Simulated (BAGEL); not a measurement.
# A workflow on CH4O (SMILES CO)

Aim: the energy (HF/x2c-SVPall), then the energy (CASPT2(2,2)/x2c-SVPall) of CH4O. 

The results are computed with BAGEL 1.2.2.

5 further runs of the same task are left out: 2 that didn't finish, 3 set aside as unsound or not needed.

**Measured values to compare with.**

NIST CCCBDB quotes, for the gas: dipole moment 1.7 D.

The runs below are set against these values where they give the same quantity.

### 1 The molecule

CH4O: 6 atoms, total charge 0, spin state singlet. SMILES: `CO`. Geometry: relaxed at PBE0-D4/def2-TZVP.

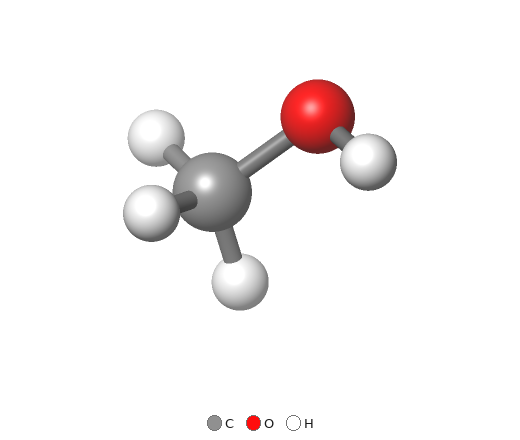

Viewed from a chosen angle; carbon grey, oxygen red, hydrogen white.

### 2 A single-point energy at HF/x2c-SVPall (density fitting with svp-jkfit) (run 1)

input.json reads:

```json
{ "bagel": [

{
  "title": "molecule",
  "basis": "x2c-svpall.json",
  "df_basis": "svp-jkfit",
  "angstrom": true,
  "geometry": [
    { "atom": "C", "xyz": [   -0.088400,   -0.207400,   -0.275700 ] },
    { "atom": "O", "xyz": [   -0.165000,    0.316500,    1.030100 ] },
    { "atom": "H", "xyz": [   -0.864700,   -0.968400,   -0.360900 ] },
    { "atom": "H", "xyz": [    0.878800,   -0.683600,   -0.479200 ] },
    { "atom": "H", "xyz": [   -0.272700,    0.554400,   -1.043400 ] },
    { "atom": "H", "xyz": [    0.512100,    0.988500,    1.129100 ] }
  ]
},
{
  "title": "hf"
},
{
  "title": "print",
  "file": "orbitals.molden",
  "orbitals": true
}

]}
```

The basis set x2c-SVPall is read from a file made from the Basis Set Exchange's data (not shown).

The run is started by

```bash
BAGEL_NUM_THREADS=1 BAGEL input.json > input.out
```

The log of the run:

```text
* using 1 threads per process

  ===============================================================
  ===============================================================

  *** Geometry ***

  { "atom" : "C", "xyz" : [     -0.167052,     -0.391929,     -0.520997 ] },
  { "atom" : "O", "xyz" : [     -0.311805,      0.598098,      1.946607 ] },
  { "atom" : "H", "xyz" : [     -1.634046,     -1.830011,     -0.682002 ] },
  { "atom" : "H", "xyz" : [      1.660691,     -1.291817,     -0.905557 ] },
  { "atom" : "H", "xyz" : [     -0.515328,      1.047664,     -1.971740 ] },
  { "atom" : "H", "xyz" : [      0.967729,      1.867994,      2.133690 ] },

  Number of auxiliary basis functions:      224

  Since a DF basis is specified, we compute 2- and 3-index integrals:
    o Being stored without compression. Storage requirement is 0.004 GB

  Number of basis functions:       48
  Number of electrons      :       18

    * METHOD: MOLECULE                             0.04

  *** RHF ***

  === Nuclear Repulsion ===
    40.4580026066

      * DIIS with orbital gradients will be used.

  === RHF iteration (x2c-svpall.json) ===
      0       -114.84011586          0.02545324           0.00
      1       -114.92216424          0.01438284           0.00
      2       -114.95162792          0.00203741           0.00
      3       -114.95239558          0.00049802           0.00
      4       -114.95243396          0.00010508           0.00
      5       -114.95243623          0.00002271           0.00
      6       -114.95243641          0.00000497           0.00
      7       -114.95243641          0.00000103           0.00
      8       -114.95243641          0.00000041           0.00
      9       -114.95243641          0.00000011           0.00
     10       -114.95243641          0.00000003           0.00
     11       -114.95243641          0.00000001           0.00
    * SCF iteration converged.

    * Permanent dipole moment:
           (   -0.482023,    -0.208677,     0.521203) a.u.

    * METHOD: HF                                   0.09

    * METHOD: PRINT                                0.01

  ===============================================================
```

Run time: 0.26 s. Hardware: 1 thread of Arm Neoverse V1, shared host.

### 3 A single-point energy at CASPT2(2,2)/x2c-SVPall (density fitting with svp-jkfit, 2 states averaged) (run 2)

job.json reads:

```json
{ "bagel": [

{
  "title": "molecule",
  "basis": "x2c-svpall.json",
  "df_basis": "svp-jkfit",
  "angstrom": true,
  "geometry": [
    { "atom": "C", "xyz": [      -0.088400,      -0.207400,      -0.275700 ] },
    { "atom": "O", "xyz": [      -0.165000,       0.316500,       1.030100 ] },
    { "atom": "H", "xyz": [      -0.864700,      -0.968400,      -0.360900 ] },
    { "atom": "H", "xyz": [       0.878800,      -0.683600,      -0.479200 ] },
    { "atom": "H", "xyz": [      -0.272700,       0.554400,      -1.043400 ] },
    { "atom": "H", "xyz": [       0.512100,       0.988500,       1.129100 ] }
  ]
},

{
  "title": "hf"
},

{
  "title": "casscf",
  "nstate": 2,
  "nact": 2,
  "nclosed": 8,
  "nspin": 0,
  "active": [3, 14],
  "maxiter": 200,
  "natocc": true
},

{
  "title": "print",
  "file": "orbitals.molden",
  "orbitals": true
},

{
  "title": "smith",
  "method": "caspt2",
  "ms": true,
  "xms": true,
  "sssr": true,
  "shift": 0.3,
  "ncore": 2
}

]}
```

The basis set x2c-SVPall is read from a file made from the Basis Set Exchange's data (not shown).

The run is started by

```bash
BAGEL_NUM_THREADS=1 BAGEL job.json > job.out
```

The log of the run:

```text
* using 1 threads per process

  ===============================================================
  ===============================================================

  *** Geometry ***

  { "atom" : "C", "xyz" : [     -0.167052,     -0.391929,     -0.520997 ] },
  { "atom" : "O", "xyz" : [     -0.311805,      0.598098,      1.946607 ] },
  { "atom" : "H", "xyz" : [     -1.634046,     -1.830011,     -0.682002 ] },
  { "atom" : "H", "xyz" : [      1.660691,     -1.291817,     -0.905557 ] },
  { "atom" : "H", "xyz" : [     -0.515328,      1.047664,     -1.971740 ] },
  { "atom" : "H", "xyz" : [      0.967729,      1.867994,      2.133690 ] },

  Number of auxiliary basis functions:      224

  Since a DF basis is specified, we compute 2- and 3-index integrals:
    o Being stored without compression. Storage requirement is 0.004 GB

  Number of basis functions:       48
  Number of electrons      :       18

    * METHOD: MOLECULE                             0.04

  *** RHF ***

  === Nuclear Repulsion ===
    40.4580026066

      * DIIS with orbital gradients will be used.

  === RHF iteration (x2c-svpall.json) ===
      0       -114.84011586          0.02545324           0.00
      1       -114.92216424          0.01438284           0.00
      2       -114.95162792          0.00203741           0.00
      3       -114.95239558          0.00049802           0.00
      4       -114.95243396          0.00010508           0.00
      5       -114.95243623          0.00002271           0.00
      6       -114.95243641          0.00000497           0.00
      7       -114.95243641          0.00000103           0.00
      8       -114.95243641          0.00000041           0.00
      9       -114.95243641          0.00000011           0.00
     10       -114.95243641          0.00000003           0.00
     11       -114.95243641          0.00000001           0.00
    * SCF iteration converged.

    * Permanent dipole moment:
           (   -0.482023,    -0.208677,     0.521203) a.u.

    * METHOD: HF                                   0.09

  ---------------------------
      CASSCF calculation
  ---------------------------

    ==== Active orbitals : =====
         Orbital 3
         Orbital 14
    ============================

    * nstate   :      2
    * nclosed  :      8
    * nact     :      2
    * nvirt    :     38
  === CASSCF iteration (x2c-svpall.json) ===

    * Using the second-order algorithm

      0  0      -114.95264568     2.52e-02      0.00
      0  1      -113.55737192     0.00e+00      0.00

      1  0      -114.94054969     5.48e-03      0.04
      1  1      -113.63799657     0.00e+00      0.04

      2  0      -114.93092639     1.53e-03      0.04
      2  1      -113.65731683     0.00e+00      0.04

      3  0      -114.93204143     3.27e-05      0.04
      3  1      -113.65636131     0.00e+00      0.04

      4  0      -114.93209484     3.12e-07      0.04
      4  1      -113.65630810     0.00e+00      0.04

      5  0      -114.93209528     5.25e-10      0.04
      5  1      -113.65630765     0.00e+00      0.04

    * Second-order optimization converged. *

     guess   0:   closed 1.                   open ..
     guess   1:   closed ..                   open 11

  === FCI iteration ===

      0  0      -114.93206581     4.69e-03      0.00
      0  1      -113.65630764     8.06e-05      0.00

      1  0 *    -114.93209528     1.64e-14      0.00
      1  1 *    -113.65630765     4.14e-16      0.00

     * ci vector, state   0, <S^2> = 0.0000
       2.     0.9995439510

     * ci vector, state   1, <S^2> = 0.0000
       ab     0.7067878018
       ba     0.7067878018

    * METHOD: CASSCF                               0.21

    * METHOD: PRINT                                0.01

  === SMITH program ===

    * freezing 2 orbitals
    * SS-SR internal contraction is used

    * Approximate memory requirement for SMITH calulation per MPI process:
      o Storage requirement for T-amplitude, lambda, and residual is 0.00 GB
      o Storage requirement for MO integrals is 0.00 GB

  ++ State-averaged Fock matrix over basis states ++

                         0                   1
     0       -2.5827881060        0.0168130925
     1        0.0168130925       -1.0709175884

  ++ Extended multi-state CASPT2 (XMS-CASPT2) rotation matrix ++

                         0                   1
     0       -0.9999381858       -0.0111186602
     1        0.0111186602       -0.9999381858

  ++ Reference energies in XMS basis ++

                         0                   1
     0     -114.9319375656       -0.0141841724
     1       -0.0141841724     -113.6564653719

    * Calculating and saving rdm4f

    * Zeroth order energy : state  0       -2.5829750566
    * Zeroth order energy : state  1       -1.0707306378

    * CASPT2 iteration is performed using redundant basis

      ---- iteration ----

        0    -0.33451147     0.00126281      0.01
        1    -0.33454407     0.00002300      0.01
        2    -0.33454409     0.00000053      0.01

        0    -0.43063699     0.00936200      0.01
        1    -0.41332280     0.00434844      0.01
        2    -0.40887774     0.00345790      0.01
        3    -0.40876294     0.00345735      0.01
        4    -0.40887782     0.00254419      0.01
        5    -0.40717278     0.00155639      0.01
        6    -0.40611095     0.00122475      0.01
        7    -0.40593749     0.00121721      0.01
        8    -0.40627281     0.00109080      0.01
        9    -0.40590175     0.00075071      0.01
       10    -0.40579971     0.00073232      0.01
       11    -0.40607544     0.00064846      0.01
       12    -0.40610839     0.00056563      0.01
       13    -0.40599035     0.00054428      0.01
       14    -0.40586713     0.00053888      0.01
       15    -0.40590672     0.00053401      0.01
       16    -0.40551482     0.00048303      0.01
       17    -0.40511233     0.00044007      0.01
       18    -0.40493713     0.00042524      0.01
       19    -0.40493806     0.00041416      0.01
       20    -0.40471168     0.00035876      0.01
       21    -0.40465448     0.00034975      0.01
       22    -0.40469553     0.00034274      0.01
[... 14 lines of this table left out ...]
       37    -0.40434905     0.00016923      0.01
       38    -0.40433462     0.00016319      0.01
       39    -0.40432485     0.00016191      0.01
       40    -0.40432879     0.00016101      0.01
       41    -0.40430420     0.00015196      0.01
       42    -0.40427960     0.00014559      0.01
       43    -0.40428179     0.00014525      0.01
       44    -0.40427098     0.00013973      0.01
       45    -0.40427119     0.00013973      0.01
       46    -0.40426639     0.00013171      0.01
       47    -0.40425937     0.00012351      0.01
       48    -0.40425562     0.00012238      0.01
       49    -0.40425906     0.00012081      0.01

      -------------------
      *** Convergence not reached ***

    * CASPT2 energy : state  0     -115.2941150482
        w/o shift correction       -115.2664816510
        reference weight              0.9156575691

    * CASPT2 energy : state  1     -113.6565989403
        w/o shift correction       -114.0607244303
        reference weight              0.9999223037

    * MS-CASPT2 Heff
           -115.2941150482       -0.0121646805
             -0.0121646805     -113.6565989403

    * MS-CASPT2 rotation matrix
             -0.9999724111        0.0074281246
             -0.0074281246       -0.9999724111

    * XMS-CASPT2 rotation matrix
              0.9999931894        0.0036906881
             -0.0036906881        0.9999931894

    * MS-CASPT2 energy : state  0     -115.2942054114
    * MS-CASPT2 energy : state  1     -113.6565085770

    * METHOD: SMITH                                0.79

  ===============================================================
```

It took 1.3 s on 1 thread of Arm Neoverse V1, shared host.

The iterations ended before the threshold was met.

### 4 Results

```
                           quantity                      value
 run 1, HF/x2c-SVPall: total energy              -114.95244 Eh
run 1, HF/x2c-SVPall: dipole moment                     1.88 D
  run 1, HF/x2c-SVPall: HOMO energy                  -12.14 eV
  run 1, HF/x2c-SVPall: LUMO energy                    4.85 eV
run 1, HF/x2c-SVPall: HOMO–LUMO gap                   16.99 eV
      run 2, CASPT2(2,2)/x2c-SVPall  no result (not converged)
```

**Reading.** The basis (run 1, HF/x2c-SVPall) was made for a relativistic Hamiltonian, but the run is non-relativistic. At HF/x2c-SVPall: Experiment gives 1.70 D for the dipole moment (NIST CCCBDB), so the computed value is 0.18 D (11 %) too high. 1 of the 2 runs did not end normally.
